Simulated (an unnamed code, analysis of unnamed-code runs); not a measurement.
# The vacancy V_Cl in Li2ZnCl4 (Fd-3m) at charge +1, part 2 of 2

How does the lattice of Li2ZnCl4 (Fd-3m) respond to V_Cl at charge +1, and which states lie at the filling edge? The model is a cell of 56 host atoms with 1 Cl taken out.

unnamed code; plane-wave PAW DFT, PBEsol; relaxation and single points of a defect supercell at fixed charge in a uniform background.

So far: Starting point; Relaxing the atoms, PBEsol.

### Step 3. Single point

Level of this step: plane-wave PAW DFT, PBEsol; single point of a charged defect supercell on the structure relaxed with PBEsol; PAW set soft_1 (unnamed code).

This run also reports how far each state near the gap is spread.

The input, qp1.point/input.yaml:

```yaml
crystal:
  checkpoint: "../qp1.relax_smeared.run"
  host: checkpoint
total_charge: 1
basis:
  ecutwfc: 420
  xc_grid: 2
hamiltonian:
  xc: pbesol
  pseudopotentials: { kind: paw, paw: { folder: soft_1 }, xc_functional: pbe }
kpoints:
  mp_grid: { grid: [1, 1, 1] }
scf:
  occupations: { method: fermi_dirac, width: 0.01 }
  max_iter: 60
output:
  forces: true
  eigenvalues: true
  charged_corrections:
    epsilon: 3.24
    static_epsilon: 8.04
    defect_position: [0.378372, 0.621628, 0.621628]
  eigenstates: { localisation: true }
  populations: true
  band_densities: [{ bands: [v1, v1] }, { bands: [c1, c1] }]
  write_density: true
  write_potential: true
  volumetric_format: npy
  elf: true
checkpoint:
  read: "../qp1.relax_smeared.run"
  write: "../qp1.point.run"
  compress: false
  write_wavefunctions: false
  write_every: 100000
```

Launch:

```bash
$ dft run input.yaml --threads 4 --pin off --max-ram 7536MiB --backend cpu --events-out ev --progress --plain --runs-dir out
```

Numbers of over 12 decimals in the logs are rounded to 6 here.

What it wrote:

```text
[...]
crystal.checkpoint: the structure is that of <dir>, a `relax` run, at its step 8: its result, under pbesol at a charge of 1 e; 55 atoms read, 0 with a starting moment; crystal.structure_sha256 for this input is
[...]
Crystal: 55 atoms, lattice volume = 1071.315 Å³
Basis set: ecut = 420 eV, 20863 PW (Γ), exchange–correlation on 144×144×144 points (8 copies of the dense FFT grid, shifted against one another)
Bands: 235, of which v1, the nominal top of the filled ones, is band 180 counted from 1 (179 counted from 0)
Symmetry: 1 space group operations
[...]
k-points: 1
[...]
Stability of the state it starts from, as read at its close in the unpolarized treatment: not read negative (Ritz values of 1 − χ₀K, real part plus size of imaginary part, from 1.1 to 1.5, by its mixing steps under no symmetry)
[...]
SCF iter   1: F=—  HF=-62467.693510 eV  |F-HF|=—  |Δ(HF+E_count)|=         —  Δρ=2.38e-6  dr2=6.89e-8  ethr=6.08e-11  ⟨swp⟩=4.0  Hψ=574  notcnv=0
[...]
SCF iter   2: F=-62467.693510 eV  HF=-62467.693510 eV  |F-HF|=1.24e-8  |Δ(HF+E_count)|=   1.80e-8  Δρ=1.30e-6  dr2=2.28e-8  ethr=1.91e-11  ⟨swp⟩=8.0  Hψ=1335  notcnv=0
SCF 1 converged in 2 iterations: F = -62467.693510 eV  dr2 = 2.28e-8
[...]
WARN: The input density's exchange-correlation potential varies sharply where the density is thin. Do not read a vacuum level from v_tot or v_xc, or from such a field of the output density. [...]
SCF converged after 2 iterations
Free energy (F): -62467.693510 eV
[...]
Internal energy: -62467.693510 eV  (E = F + TS)
E sigma→0 (E₀):  -62467.693510 eV
Fermi energy:    4.042580 eV
[...]
--- Forces (eV/Å), atoms counted from 1 ---
  atom   1  Li     0.00027537    -0.00008390    -0.00029652
  atom   2  Li     0.00011635     0.00029969     0.00307930
  [... 3 atoms left out ...]
  atom   6  Li     0.00056169    -0.00031286    -0.00027692
  [... 5 atoms left out ...]
  atom  12  Li     0.00007544    -0.00015120    -0.00076426
  [... 9 atoms left out ...]
  atom  22  Zn    -0.00041336     0.00060741     0.00082227
  [... 5 atoms left out ...]
  atom  28  Cl     0.00014393    -0.00034942     0.00057163
  [... 3 atoms left out ...]
  atom  32  Cl    -0.00014751    -0.00047355    -0.00050228
  [... 10 atoms left out ...]
  atom  43  Cl     0.00050762     0.00048423    -0.00023907
  [... 3 atoms left out ...]
  atom  47  Cl     0.00036844    -0.00012352     0.00046816
  [... 2 atoms left out ...]
  atom  50  Cl     0.00038766    -0.00025695    -0.00003365
  [... 4 atoms left out ...]
  atom  55  Cl     0.00042859     0.00026144    -0.00049987
  max |Σ_I F_I| component: 7.55e-5 eV/Å
--- Charged-cell corrections in eV (Makov–Payne, q = +1.000 e, ε = 3.240 of the electrons, 8.040 with the ions) ---
[...]
E_corr1          = +0.616182  (monopole, q²α_M/2εL)
  F Makov-Payne    = n/a  (the rows are of the electrons' constant alone; dft place-levels tells what screens the charge)
[...]
--- Band table (eV) ---
[...]
--- Löwdin populations: 55 sites ---
  site symbol       q [e]
     0     Li      2.3249
     1     Li      2.3480
  [... 3 atoms left out ...]
     5     Li      2.3249
  [... 5 atoms left out ...]
    11     Li      2.3249
  [... 9 atoms left out ...]
    21     Zn     10.6210
  [... 5 atoms left out ...]
    27     Cl      7.5952
  [... 3 atoms left out ...]
    31     Cl      7.5919
  [... 10 atoms left out ...]
    42     Cl      7.5952
  [... 3 atoms left out ...]
    46     Cl      7.5952
  [... 2 atoms left out ...]
    49     Cl      7.5919
  [... 4 atoms left out ...]
    54     Cl      7.5919
  spilling = 0.006582 (of n_electrons = 360.000000)
--- Band densities, each state counted as filled ---
  window                                       electrons  max residual (eV)  cut levels
  bands: [v1, v1]                               2.000000             3.3e-9           1
  bands: [c1, c1]                               2.000000             5.3e-5           0
```

Run time: 6.2 s. Hardware: 4 threads of Arm Neoverse V1, shared host; peak memory 1 GiB; 22 s of CPU time.

From eigenstates.tsv, first k-point; energies on the run's zero. The participation number counts the atoms that a state is spread over, of 55; bands count from 0.

```tsv
spin	band	energy (eV)	occupation	participation	largest share on	share
both	174	1.788	2.00	20.5	Cl46	0.09
both	175	1.802	2.00	20.2	Cl25	0.08
both	176	1.802	2.00	20.2	Cl34	0.08
both	177	1.948	2.00	35.0	Cl30	0.04
both	178	1.961	2.00	34.1	Cl42	0.05
both	179	1.961	2.00	34.1	Cl30	0.05
both	180	6.116	0.00	28.9	Zn22	0.12
both	181	6.344	0.00	30.8	Zn17	0.07
both	182	7.105	0.00	8.5	Zn22	0.31
both	183	7.905	0.00	11.0	Zn17	0.24
both	184	7.936	0.00	15.2	Zn24	0.15
```

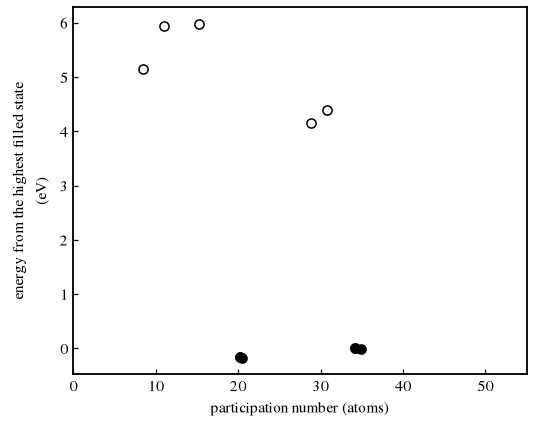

States next to the filling edge at the first k-point: energy against spread. Filled marks are occupied, open marks empty.

Under PBEsol at the zone centre alone, the highest filled state is spread over 34 of 55 atoms, and the lowest empty one, 4.15 eV above it, is spread over 29 of 55 atoms.

Löwdin populations of the atoms near the centre, and their excess over far atoms of the same element, which can also hold differences between inequivalent host sites (the log counts sites from 0):

```tsv
atom	distance from the centre (Å)	electrons	excess
Li12	2.84	2.325	-0.023
Li1	2.85	2.325	-0.023
Li6	2.85	2.325	-0.023
Zn22	3.25	10.621	0.015
Cl50	3.48	7.592	0.000
Cl55	3.48	7.592	0.000
Cl32	3.49	7.592	0.000
Cl47	3.53	7.595	0.004
```

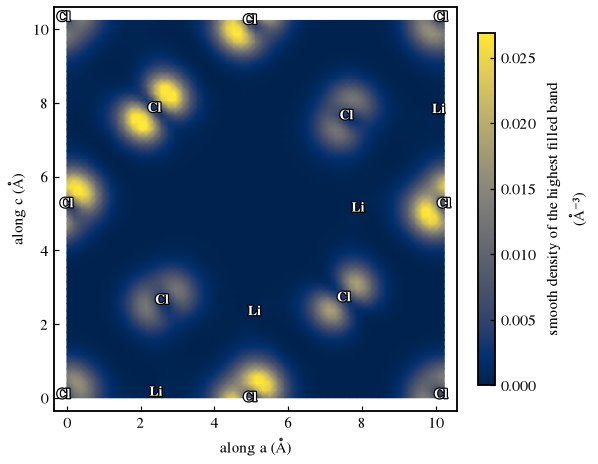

Smooth density of the highest filled band in the ac plane at fractional y = 0.622, through the centre, with atoms of Li and Cl within 0.45 Å of it.

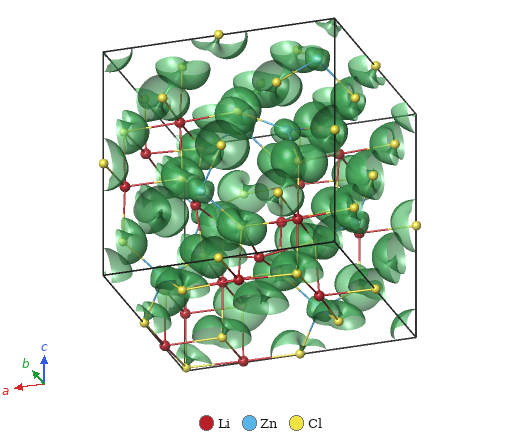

Surface of smooth density of the highest filled band = 0.0045 Å⁻³, which holds about 70 % of the integral of its size. Bonds to atoms that aren't drawn are left out.

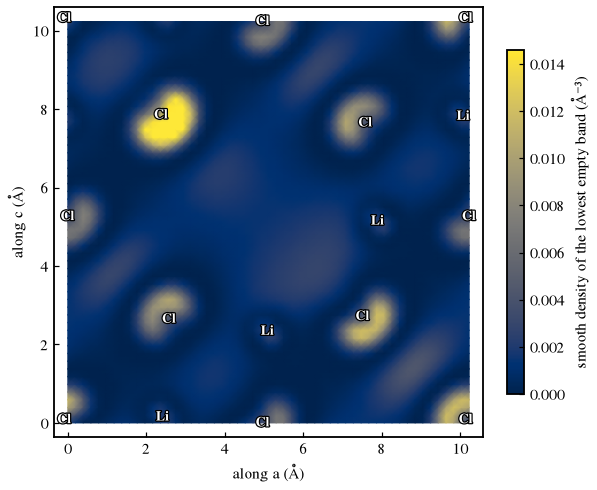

Smooth density of the lowest empty band in the ac plane at fractional y = 0.622, through the centre, with atoms of Li and Cl within 0.45 Å of it.

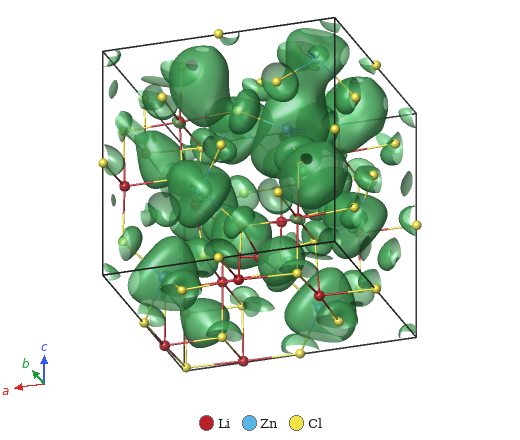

Surface of smooth density of the lowest empty band = 0.0029 Å⁻³, which holds about 70 % of the integral of its size. Bonds to atoms that aren't drawn are left out.

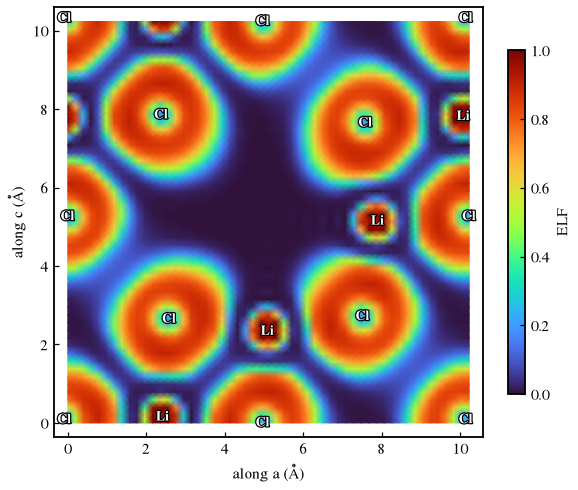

ELF in the ac plane at fractional y = 0.622, through the centre, with atoms of Li and Cl within 0.45 Å of it. It is the smooth field of the valence electrons, not physical close to the nuclei.

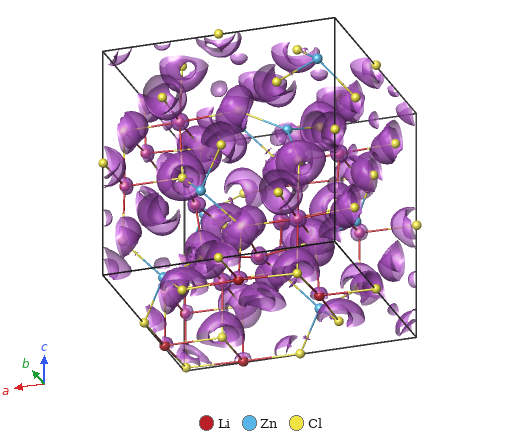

Surface of ELF = 0.85. Bonds to atoms that aren't drawn are left out.

From the caveats of place-levels on the PBEsol run of this state at the zone centre alone, each cut to its opening words:

- charge +1: it parts from the run at its places by a charge that spreads by about 3.5 Å along one vector (1.8 Å or more is wide), by its potential at epsilon 3.24, taken [...]
- charge +1: its only k-point is the zone centre, where a defect's energies can be off by tenths of an eV or more

### Step 4. What came out

| Property | Result |
| --- | --- |
| charge | +1 |
| total moment | none, the run has no spin polarisation |
| energy gained in the first finished relaxation of this state as set up | 1.22 eV, from the randomly displaced start |
| largest displacement from the ideal sites | 0.97 Å |
| atoms nearest to the centre | Li 2.84, Li 2.85, Li 2.85, Zn 3.25, Cl 3.48, Cl 3.48, Cl 3.49, Cl 3.53, Cl 3.53, Cl 3.54, Cl 3.54, Cl 3.54, Cl 3.54 Å |
| highest filled state at the first k-point | spread over 34 of 55 atoms |
| lowest empty state at the first k-point | 4.15 eV above it, spread over 29 of 55 atoms |

In words: At charge +1 the cell relaxes by 1.22 eV from its start (a figure that depends in part on that start) in its first finished relaxation; after the last one (PBEsol) atoms stand up to 0.97 Å from the ideal sites; at the first k-point the highest filled state is spread over 34 of 55 atoms and the lowest empty one lies 4.15 eV above it. place-levels (PBEsol) holds charge +1 at 0 μB, and puts (+1/0) at 3.46 eV above the valence top, with a gap of 4.19 eV. The energy fell by 1.222 eV from the randomly displaced start; against the sites as typed, Zn22 ends farthest off, by 0.97 Å, once the mean shift is taken out. Against a neutral run at the same places, place-levels reads the difference in charge as wide (3.53 Å where it is widest against the cell, wide from 1.77 Å); the carrier so read can be that of either run. What this leaves open: sampling at the zone centre alone can move energies of charged and open-shell states by tenths of an eV or more in cells of this size; PBEsol makes the gap too small and tends to spread out bound carriers.

[Logs are printed without paths, hosts, clocks, repeated set-up lines and the standing remarks that a program may print on its own settings, such as how far it seeks lower states.]

[Hosts, paths, dates, database ids (printed as entryN), source tags and the programs' standing remarks are cut or masked in the printed files.]

[A defect's name tells the site on which it was built; relaxed atoms can leave that site.]

[For some hosts the program warned that the k-mesh of the response run may be too coarse for force constants and the static dielectric constant; such warnings are not shown here.]
